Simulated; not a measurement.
# Electron–phonon coupling of SrRu₂As₂ on finer and finer meshes

SrRu₂As₂ (space group I4/mmm, No. 139), with a = 4.167 Å and c = 10.950 Å. Computed with PBEsol. λ is the coupling constant of electrons and phonons, and the mesh of the coupling is the one on which the scattering of electrons was summed.

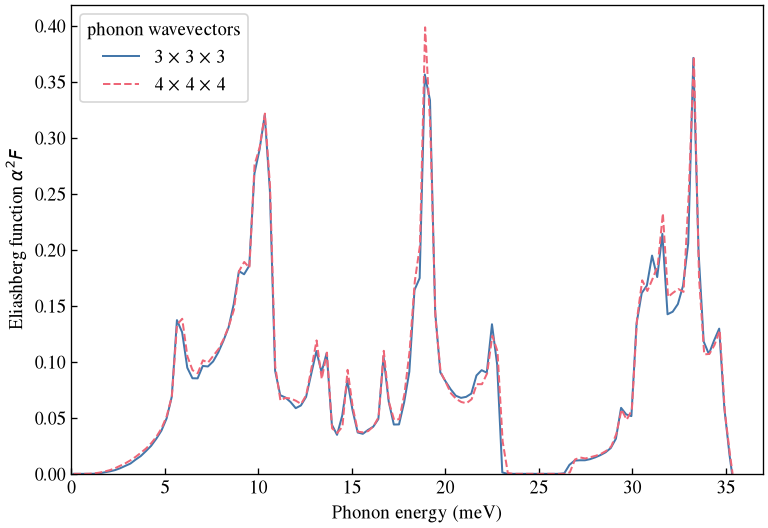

| phonon wavevectors | k-points | mesh of the coupling | λ | mean resistivity at 300 K (μΩ cm) |
| --- | --- | --- | --- | --- |
| 3 × 3 × 3 | 9 × 9 × 9 | 16 × 16 × 16 | 0.422 | 42.0 |
| 4 × 4 × 4 | 12 × 12 × 12 | 20 × 20 × 20 | 0.436 | 41.2 |

From the coarser to the finer set of meshes λ goes from 0.422 to 0.436, a change of 3.4 %. The meshes of electrons and phonons grow together, so the change belongs to both. Halving the mesh of the coupling within the last run changes λ by 11 %, so it is settled no better than that. How far the last value still is from that of endlessly fine meshes can't be read off these runs.

Measured cost of the runs behind these results (DFPT phonons and electron-phonon coupling, PBEsol, SrAs2Ru2, 5 atoms, cutoff 420 eV), all on 1 × NVIDIA GB200 (shared by up to 2 runs) with 16 threads of Arm Neoverse V2, shared host:

| k-mesh | q-mesh | dense mesh | wall time |
| --- | --- | --- | --- |
| 9×9×9 | 3×3×3 | 16×16×16 | 1.7 min |
| 12×12×12 | 4×4×4 | 20×20×20 | 5.5 min |
